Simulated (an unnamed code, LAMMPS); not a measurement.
# C in place of Si at several sites of glassy Na2MgSi3O8 (112 atoms): runs compared

At which site of glassy Na2MgSi3O8 (112 atoms) does C in place of Si cost least, and what about the site decides it?

Computed with the unnamed code: Kohn-Sham DFT, PBE, PAW (set soft_2), plane waves.

**1. The cell as built**

The cell holds 112 atoms: 8 Mg, 16 Na, 64 O and 24 Si. Cell: a = 11.203 Å, b = 11.203 Å, c = 11.203 Å, α = 90.0°, β = 90.0°, γ = 90.0°. 112 atoms (8 Mg, 16 Na, 64 O, 24 Si) placed at random at 2.58 g/cm³, melted at 4500 K for 20 ps at fixed volume with the Morse and Coulomb pair potential with partial charges (Pedone, Malavasi, Menziani, Cormack and Segre, J. Phys. Chem. B 110, 11780 (2006)). Quenched from 4500 K to 300 K at 10 K/ps and fixed volume, held 20 ps at zero pressure.

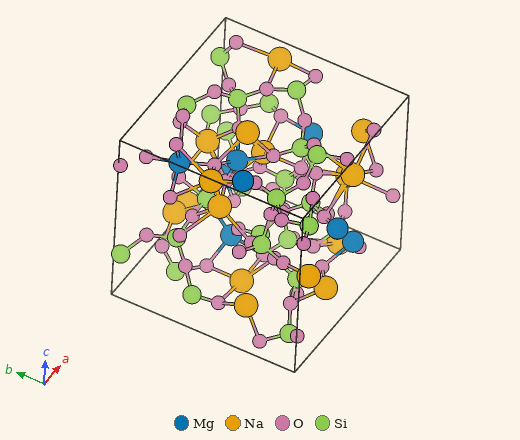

The cell as built. Bonds to atoms that aren't drawn are left out. Some periodic images of atoms are drawn too.

What the set-up can't give: The quench rate of 10 K/ps far exceeds what a furnace or splat quench reaches, so expect more defects and frozen-in strain than in a real sample. The starting topology of bonds comes from the classical model, and needn't be the one that DFT or experiment would give. Sampling is at Γ alone, for a cell whose shortest periodic width is 11 Å.

**2. The reference run**

The reference is a single point at the end of the relaxation.

Every defect cell starts from the geometry of this run and is relaxed in the fixed cell.

Its input, with most atom lines left out:

```yaml
crystal:
  lattice:
    - [11.20281, 0.0, 0.0]
    - [0.0, 11.20281, 0.0]
    - [0.0, 0.0, 11.20281]
  atoms:
    - { symbol: Mg, position: [0.49391, 0.63176, 0.19186] }
    - { symbol: Mg, position: [0.56264, 0.04707, 0.38149] }
    - { symbol: Mg, position: [0.37771, 0.04466, 0.60509] }
    - { symbol: Mg, position: [0.2443, 0.79214, 0.7847] }
    - { symbol: Mg, position: [0.70332, 0.8038, 0.31847] }
    - { symbol: Mg, position: [0.485, 0.63215, 0.6811] }
    - { symbol: Mg, position: [0.97845, 0.47954, 0.49638] }
    [... atom lines 8 to 112 left out ...]
kpoints:
  mp_grid: { grid: [1, 1, 1] }
hamiltonian:
  xc: pbe
scf:
  occupations: { method: fixed }
output:
  forces: true
  stress: true
  populations: true
  dos:
    method: { smearing: { sigma: 0.1 } }
    de: 0.1
    projected: { site_lists: { Mg: [Mg], Na: [Na], O: [O], Si: [Si] } }
  eigenvalues: true
  write_density: true
  write_potential: true
  volumetric_format: npy
```

```
free energy per atom   : -811.3476 eV/atom
r.m.s. force component : 0.00734 eV/Å
pressure               : 1.454 GPa
```

Filled and empty levels are parted by 2.78 eV (at Γ alone); a semilocal functional tends to put such gaps too low. In a disordered cell it changes from sample to sample, and tail or defect levels can set it.

**3. The runs**

Each row is one run, on 4 threads of Intel Xeon Platinum 8259CL at 2.50GHz (Skylake/Cascade Lake), shared host. The free energy is the program's total, comparable only between runs with the same functional, potentials and atoms.

| run | atoms | outcome | ionic steps, all passes | free energy (eV) | time | host memory (GiB) |
| --- | --- | --- | --- | --- | --- | --- |
| Single point at the start | 112 | converged | - | -90860.130 | 21 s | 1.9 |
| Relaxation | 112 | converged | 13 | -90870.931 | 3.6 min | 1.9 |
| Single point at the relaxed geometry | 112 | converged | - | -90870.931 | 34 s | 2.1 |
| C on a site of Si, site Si107 | 112 | converged | 14 | -90481.999 | 12 min | 3.5 |
| C on a site of Si, site Si110 | 112 | converged | 11 | -90479.669 | 9.6 min | 3.5 |
| C on a site of Si, site Si97 | 112 | cut at the time limit | 17 | -90480.411 | 14 min | 3.5 |

In some runs the program notes that starting moments were not kept.

Local excerpt of 11 atoms (numbers count through the whole input) about site Si107, the cheapest one, after relaxation; x, y, z are measured from there.

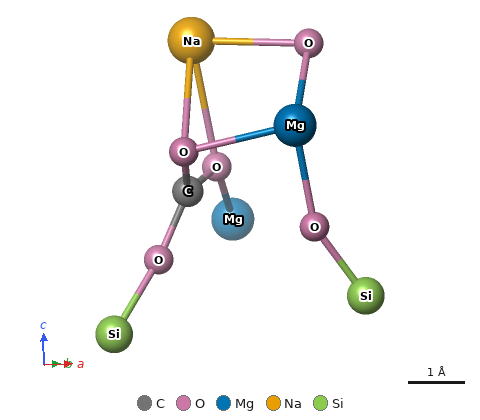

The atoms of the table, within 3.3 Å (arrows a, b, c point along x, y, z); some may hide others.

| atom | x | y | z | distance (Å) | bonds |
| --- | --- | --- | --- | --- | --- |
| C107 | -0.54 | 0.06 | 0.12 | 0.55 | 3 |
| O42 | -0.14 | -0.92 | 0.84 | 1.25 | 4 |
| O51 | -0.53 | 1.26 | 0.55 | 1.47 | 3 |
| O49 | -1.06 | -0.11 | -1.09 | 1.53 | 2 |
| O77 | 2.05 | -0.12 | -0.55 | 2.13 | 3 |
| Mg7 | 1.92 | -0.57 | 1.28 | 2.37 | 4 |
| Na12 | -0.58 | 0.41 | 2.82 | 2.91 | 5 |
| Si105 | -1.51 | -1.08 | -2.42 | 3.04 | 4 |
| Mg5 | -1.04 | 2.95 | -0.40 | 3.15 | 4 |
| O61 | 1.62 | 0.68 | 2.74 | 3.25 | 4 |
| Si92 | 2.69 | 0.62 | -1.80 | 3.30 | 4 |

The column of bonds counts only the pairs O-Si within 2.12 Å, O-Na within 2.98 Å, O-Mg within 2.52 Å, O-C within 1.73 Å; other neighbours, such as metal atoms beside each other in a compound, aren't counted, and periodic images can show an atom twice.

**4. The sites compared**

All these cells hold the same atoms, so their energies can be compared with no chemical potential.

| site | neighbours | mean distance (Å) | atoms within 6 Å | energy over the best site (eV) | before relaxation (eV) | gain on relaxing (eV) |
| --- | --- | --- | --- | --- | --- | --- |
| Si107 | O4 | 1.64 | 69 | 0.00 | 0.00 | 4.28 |
| Si97 * | O4 | 1.65 | 67 | 1.59 | 0.48 | 3.17 |
| Si110 | O4 | 1.65 | 70 | 2.33 | 1.02 | 2.96 |

* The relaxation didn't finish, so this cell's energy would fall further, and differences against it can move either way. Neighbours are those of the relaxed host within 2.12 Å (O-Si); other pairs aren't counted.

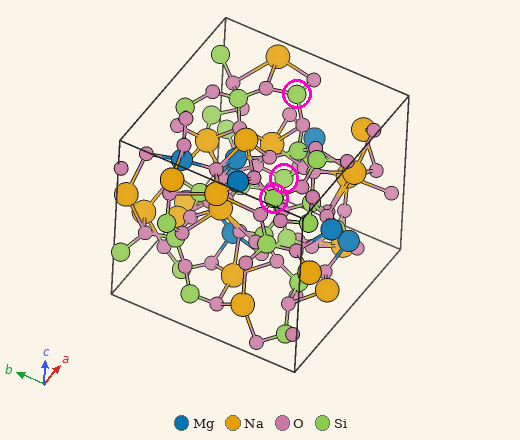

The relaxed cell with the tried sites ringed. Bonds to atoms that aren't drawn are left out. Some periodic images of atoms are drawn too.

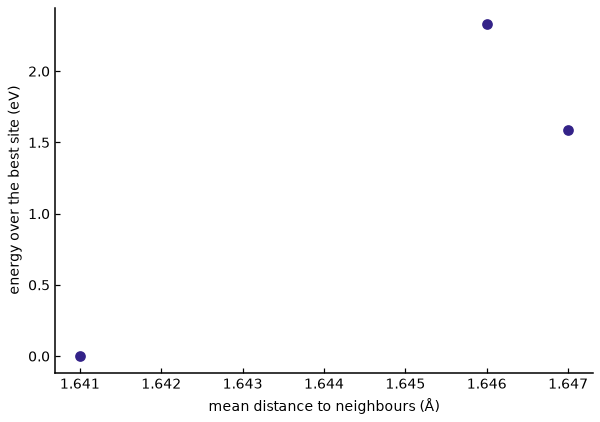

Site energy against the site's surroundings.

**5. What came out**

The cheapest site is Si107 (4 neighbours, O4); the dearest, Si110 (4 neighbours, O4), costs 2.3 eV more. Relaxation gains 3.0 to 4.3 eV and leaves the best site the same.

**Limits.** Defects are neutral and interact with their images. The reference ran with fixed occupations, but 3 of the 3 defect cells with fermi-dirac smearing of 0.025 eV, spin polarised. In a disordered cell the relaxation can also rearrange atoms far from the site. In the spin-polarised runs the search for a state of lower energy was switched off. Only 3 of the 24 Si sites were tried; unless symmetry makes the others alike to these, a cheaper one may exist.

The DFT runs together took 39 min of wall time.

[Logs are printed without paths, hosts, clocks, repeated set-up lines and the standing remarks that a program may print on its own settings, such as how far it seeks lower states.]

[Hosts, paths, dates, database ids (printed as entryN), source tags and the programs' standing remarks are cut or masked in the printed files.]
